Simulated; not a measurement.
## Field-gradient calculation, with input and output: AlGa3N4

AlGa3N4 (Pm, 8 atoms in the cell), computed with DFT PBEsol, scalar-relativistic, plane waves, PAW, no spin polarisation.

The structure derives from a Materials Project entry. It belongs to a series of runs on one base structure; here: field gradients and polarisation. Figures and captions count atoms from 1; the log counts them from 0 in places.

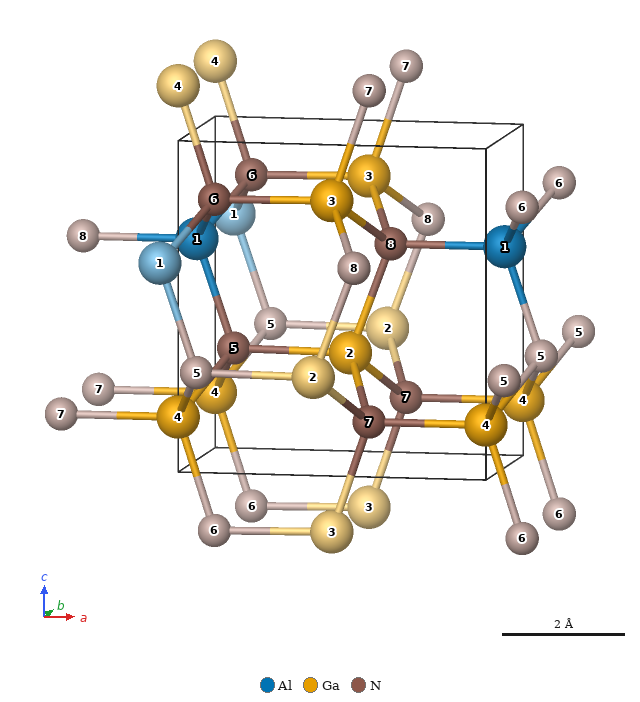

The input geometry (ball-and-stick view of the cell of the calculation, seen slightly off an axis; neighbours outside the cell are drawn fainter; atoms are numbered from 1 in the order of the input). An atom can appear more than once, as a periodic image. Near neighbours in the periodic cell (some may lie outside the picture): Al has 4 N at 1.89 to 1.90 Å; Ga has 4 N at 1.94 to 1.96 Å; N has 1 Al at 1.89 to 1.90 Å and 3 Ga at 1.94 to 1.95 Å; N has 2 Al at 1.90 Å and 2 Ga at 1.96 Å; N has 4 Ga at 1.94 to 1.95 Å.

## Input
```yaml
crystal:
  lattice:
    - [5.1423400289, 0.0, 6.61909e-05]
    - [0.0, 3.1650042995, 0.0]
    - [-0.0036446028, 0.0, 5.4782169129]
  atoms:
    - { symbol: Al, position: [0.00063658, 0.5, 0.6673717612] }
    - { symbol: Ga, position: [0.4991231743, 0.5, 0.3349219241] }
    - { symbol: Ga, position: [0.4990546462, 0.0, 0.831536945] }
    - { symbol: Ga, position: [0.9998083398, 0.0, 0.1661920511] }
    - { symbol: "N", position: [0.1196599464, 0.5, 0.3401005622] }
    - { symbol: "N", position: [0.1176380255, 0.0, 0.8263873156] }
    - { symbol: "N", position: [0.6204476803, 0.0, 0.1662078732] }
    - { symbol: "N", position: [0.6312316174, 0.5, 0.6672825675] }
basis:
  ecutwfc: 420
kpoints:
  mp_grid: { grid: [6, 8, 6] }
hamiltonian:
  xc: pbesol
scf:
  occupations: { method: fixed }
output:
  forces: true
  stress: true
  eigenvalues: true
  efg: {}
  polarization: {}
checkpoint:
  read: start.run
  write: ck
  compress: false
  write_wavefunctions: false
  write_every: 100000
```

Hardware: 4 threads of Intel Xeon (Granite Rapids), 32 GiB of memory available, shared host.

Launch command:
```bash
dft run input.yaml --threads 4 --pin off --max-ram 12288MiB --backend cpu --events-out ev --progress --plain --runs-dir out
```

## Log
```
Engine: dft, x86_64-unknown-linux-gnu
Pseudopotentials: kind: paw
Pseudopotential: Al, paw, valence charge 3, recommended cutoff 420 eV (normal), Al.paw
Pseudopotential: Ga, paw, valence charge 13, recommended cutoff 420 eV (normal), Ga.paw
Pseudopotential: N, paw, valence charge 5, recommended cutoff 420 eV (normal), N.paw
Functional definition: PBEsol
  exchange = pbesol_x
  correlation = pbesol_c
Crystal: 8 atoms, lattice volume = 89.161 Å³
Basis set: ecut = 420 eV, 1749 PW (Γ), exchange–correlation on 72×48×80 points (8 copies of the dense FFT grid, shifted against one another)
Bands: 39, of which v1, the nominal top of the filled ones, is band 31 counted from 1 (30 counted from 0)
Symmetry: 2 space group operations
Space group: Pm (ITA 6), of the structure as read, at distance tolerance 4.5e-5 Å
k-points: 100 of 288 (time reversal used)
Non-local potential: Al, projectors of the file, l = 0: 2, l = 1: 2, l = 2: 1
Non-local potential: Ga, projectors of the file, l = 0: 2, l = 1: 2, l = 2: 3, l = 3: 1
Non-local potential: N, projectors of the file, l = 0: 2, l = 1: 2, l = 2: 1
PAW form: soft (Blöchl's): semilocal exchange-correlation on the pseudo side does not see the compensation charge
PAW frozen core: Al, regenerated for the run's functional, and the local potential with it (the file was generated under x = pbe(κ = 0.804, μ = 0.2195149727645171), c = pbe(β = 0.06672455060314922))
PAW frozen core: Ga, regenerated for the run's functional, and the local potential with it (the file was generated under x = pbe(κ = 0.804, μ = 0.2195149727645171), c = pbe(β = 0.06672455060314922))
PAW frozen core: N, regenerated for the run's functional, and the local potential with it (the file was generated under x = pbe(κ = 0.804, μ = 0.2195149727645171), c = pbe(β = 0.06672455060314922))
PAW one-centre angular grid: Al, 110 points (default); XC on 64 Gauss nodes
PAW one-centre angular grid: Ga, 590 points (default); XC on 64 Gauss nodes
PAW one-centre angular grid: N, 110 points (default); XC on 64 Gauss nodes
Initial density: read from a saved state, or passed on in memory by an earlier SCF of this step, an earlier step, the calling program or the single point that the run made first
Stability of the state it starts from, as read at its close in the unpolarized treatment: not read negative (Ritz values of 1 − χ₀K, real part plus size of imaginary part, from 3.9 to 4.5, by its mixing steps under the symmetry group of the SCF that read it)
Initial wavefunctions: pseudopotential atomic-orbital guess
Functional: x = pbesol(κ = 0.804, μ = 0.12345679012345678), c = pbesol(β = 0.046)
iter 1 solved again at ethr=3.16e-8 eV; its pass at ethr=3.10e-3 eV (dr2=1.96e-5 eV) is discarded
SCF iter   1: F=—  HF=-13274.468520 eV  |F-HF|=—  |Δ(HF+E_count)|=         —  Δρ=3.11e-7  dr2=7.36e-11  ethr=3.16e-8  ⟨swp⟩=3.2  Hψ=23725  notcnv=0  defer=594
eigensolver tolerance schedule: the retry pair's looser diagonalisation over-reported the residual by 266328.20 of it (diagonalisation noise at an unbounded share of the residual, at the tolerance the schedule requests for it); recorded, not acted on — ethr = c·dr2/N_el stays at c = 1.0e-1
preconditioner: auto → Resta (q_TF=auto, 2.568 Å⁻¹)  ε∞=4.7  [insulator: Δε(μ)=2.359 eV  Ē_g=16.138 eV  n_scr=22 (ndim 8)  ℏωp=31.0 eV  f_vac=0.000  ε∞_Penn≈4.7]
SCF iter   2: F=-13274.468520 eV  HF=-13274.468520 eV  |F-HF|=5.46e-11  |Δ(HF+E_count)|=   1.64e-9  Δρ=2.67e-7  dr2=5.80e-11  ethr=1.00e-12  ⟨swp⟩=10.5  Hψ=17873  notcnv=0
SCF 1 converged in 2 iterations: F = -13274.468520 eV  dr2 = 5.80e-11
  greatest PAW one-centre occupation: 0.995 electrons in one spin orbital (limit 2), on the Ga atom at site 3 (counted from 0), in its partial waves of l = 2
NSCF: frozen V_eff on 102 k-points
SCF converged after 2 iterations
Free energy (F): -13274.468520 eV
Harris-Foulkes:  -13274.468520 eV  (|F-HF|=5.46e-11)
Internal energy: -13274.468520 eV  (E = F + TS)
E sigma→0 (E₀):  -13274.468520 eV
Fermi energy:    9.019685 eV
--- Per-component energies (eV) ---
  E_band       = -18.352799
  E_kinetic    = 898.922946
  E_local      = -6609.657237  (includes V_loc(G=0)·N_el)
  E_nonlocal   = 1482.335840
  E_hartree    = 3027.082735
  E_xc         = -483.765498
  E_vxc        = -509.078873  (∫ρ·V_xc dr)
  E_paw        = -6805.903703  (= ΣΔE_a)
  E_vpaw       = -1335.041056  (= ΣTr[D̂ρ^β])
  E_aug_tail   = 0.000151  (compensation charges beyond the density's cutoff)
  E_ewald      = -4786.204222
  E_core_change = 2.720468  (= ΣΔE_core)
  E_smearing   = -0.000000  (= −TS)
  E_closure    = 0.000000  (closes the sum)
  Σ components = -13274.468520   (vs F -13274.468520, Δ=0.00e0)
--- Forces (eV/Å), atoms counted from 1 ---
  atom   1  Al     0.00074452     0.00000000     0.00008105
  atom   2  Ga    -0.00028641     0.00000000     0.00034718
  atom   3  Ga     0.00017265     0.00000000     0.00020526
  atom   4  Ga     0.00022642     0.00000000    -0.00018186
  atom   5  N      0.00006602    -0.00000000     0.00003256
  atom   6  N     -0.00032284    -0.00000000    -0.00002469
  atom   7  N      0.00001924     0.00000000    -0.00029577
  atom   8  N     -0.00062922     0.00000000    -0.00016415
  max |Σ_I F_I| component: 9.62e-6 eV/Å
--- Stress (GPa, compression-positive) ---
        0.006782       0.000000      -0.000271
        0.000000      -0.002239       0.000000
       -0.000245       0.000000      -0.001547
  P = ⅓ Tr σ = 0.0010 GPa (0.010 kbar)
--- PAW observables at the nuclei: V_zz in 10²¹ V/m², potentials from the cell's mean, atoms counted from 1 ---
  atom   1  Al V_zz =    +0.267373   η = 0.4831   by run symmetry: allowed
            electrostatic potential = -1232.970431 V   contact ρ = none
  atom   2  Ga V_zz =    +0.617576   η = 0.6044   by run symmetry: allowed
            electrostatic potential = -4134.043306 V   contact ρ = none
  atom   3  Ga V_zz =    +0.710958   η = 0.4630   by run symmetry: allowed
            electrostatic potential = -4134.010268 V   contact ρ = none
  atom   4  Ga V_zz =    +0.694478   η = 0.5069   by run symmetry: allowed
            electrostatic potential = -4133.960272 V   contact ρ = none
  atom   5  N  V_zz =    -1.747276   η = 0.0770   by run symmetry: allowed
            electrostatic potential = -517.320390 V   contact ρ = none
  atom   6  N  V_zz =    -1.787414   η = 0.9870   by run symmetry: allowed
            electrostatic potential = -517.438494 V   contact ρ = none
  atom   7  N  V_zz =    +0.133739   η = 0.2864   by run symmetry: allowed
            electrostatic potential = -517.165806 V   contact ρ = none
  atom   8  N  V_zz =    -1.490944   η = 0.0346   by run symmetry: allowed
            electrostatic potential = -517.353841 V   contact ρ = none
--- Band table (eV; the first three rows and the last of 100) ---
  k-point 0: bands = ["-6.7965", "-5.8736", "-5.6690", "-5.4081", "-4.2894", "-4.2881", "-4.2751", "-4.2281", "-4.1860", "-4.1363", "-4.1305", "-4.0900", "-4.0353", "-3.9868", "-3.9817", "-3.9304", "-3.0820", "-2.9496", "-2.3985", "2.0861", "2.7467", "4.0034", "4.9605", "6.3942", "6.8400", "7.8957", "7.9841", "8.1634", "8.9351", "8.9913", "9.0197", "11.3790", "13.6359", "14.1886", "14.7318", "15.4140", "18.0330", "18.5749", "19.0548"]
  k-point 1: bands = ["-6.7236", "-5.8962", "-5.6752", "-5.4185", "-4.2881", "-4.2811", "-4.2599", "-4.2237", "-4.1822", "-4.1375", "-4.1348", "-4.0904", "-4.0388", "-3.9974", "-3.9871", "-3.9346", "-3.3553", "-2.8902", "-2.3271", "2.1941", "2.9724", "4.1858", "4.7420", "6.4811", "7.1845", "7.5054", "7.8102", "8.1709", "8.4134", "8.8905", "8.9646", "11.9004", "14.0050", "14.2676", "14.8660", "15.4839", "17.8687", "18.3480", "18.7676"]
  k-point 2: bands = ["-6.5251", "-6.0071", "-5.6777", "-5.4390", "-4.2830", "-4.2665", "-4.2138", "-4.2061", "-4.1773", "-4.1441", "-4.1367", "-4.0903", "-4.0485", "-4.0199", "-4.0006", "-3.9403", "-3.7537", "-2.7791", "-2.3483", "2.4976", "3.3809", "4.1687", "5.1814", "6.4051", "6.7248", "7.3618", "7.5107", "7.8072", "8.2869", "8.7042", "8.8138", "12.8192", "14.1620", "14.7788", "15.1977", "15.8768", "17.2542", "17.8732", "18.1867"]
  k-point 99: bands = ["-5.8253", "-5.6556", "-5.5698", "-5.1918", "-4.2711", "-4.2421", "-4.1653", "-4.1614", "-4.1245", "-4.1150", "-4.0756", "-4.0360", "-4.0224", "-3.9519", "-3.9411", "-3.1930", "-2.7452", "-2.6550", "-2.5483", "2.3055", "2.4304", "2.4740", "3.2003", "6.9477", "7.0580", "7.1626", "7.1782", "7.2521", "7.2824", "7.3596", "7.3777", "13.3363", "13.4165", "13.4866", "13.8879", "16.2136", "16.8536", "17.0411", "17.9799"]
--- Formal polarisation (Berry phase): one branch of a lattice of values; only differences between neighbouring runs are physical ---
  axis  mesh            electronic          ionic      p = total  spread (rad)  least overlap  resolved gap  δp at fixed H ≤   (phases in cycles; p mod 1; gap in eV; gap and δp judge the states as solved, not the mesh's step, its correction or the SCF's stop)
  b1    6×8×6           0.12430638    33.42061617    33.54492256      0.098631         0.9136        2.3593           4.0e-6
  b2    6×8×6           1.00000000    13.00000000    14.00000000      0.000000         0.8980        2.3593           5.4e-6
  b3    6×8×6           0.67476361    29.32646884    30.00123245      0.048326         0.9240        2.3593           3.4e-6
  quantum along a1:   0.05767485 e/Å² =    92.405296 µC/cm²
  quantum along a2:   0.03549768 e/Å² =    56.873555 µC/cm²
  quantum along a3:   0.06144195 e/Å² =    98.440858 µC/cm²
  P = (  1.93347200,   0.49696753,   1.84335875) e/Å² = ( 3097.763658,   796.229770,  2953.386317) µC/cm²  (mod the quanta)
```

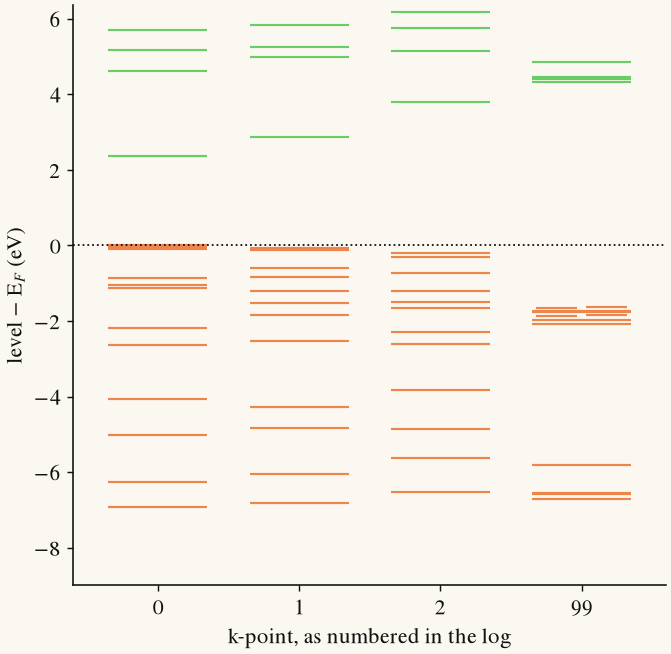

Kohn–Sham levels near the Fermi level (dotted) at the few k-points that the log prints; levels within 0.02 eV of each other stand side by side. Among these points the highest filled and lowest empty levels are 2.36 eV apart, which is the gap on the mesh.

## Summary

| quantity | value |
| --- | --- |
| outcome | converged |
| space group (tolerance 0.01 Å) | Pm (6) |
| electrons treated | 62 |
| free energy | −13274.4685 eV |
| Fermi energy | 9.020 eV |
| gap on the k-point mesh | 2.36 eV |
| pressure | 0.00 GPa |
| field gradient V_zz (10²¹ V/m²) | Al 0.27, Ga 0.62, Ga 0.71, Ga 0.69, N −1.75, N −1.79, N 0.13, N −1.49 |
| largest force (length of the vector) | 0.001 eV/Å |
| wall time | 7.9 s (CPU time 29 s) |
| peak memory | 0.72 GiB |
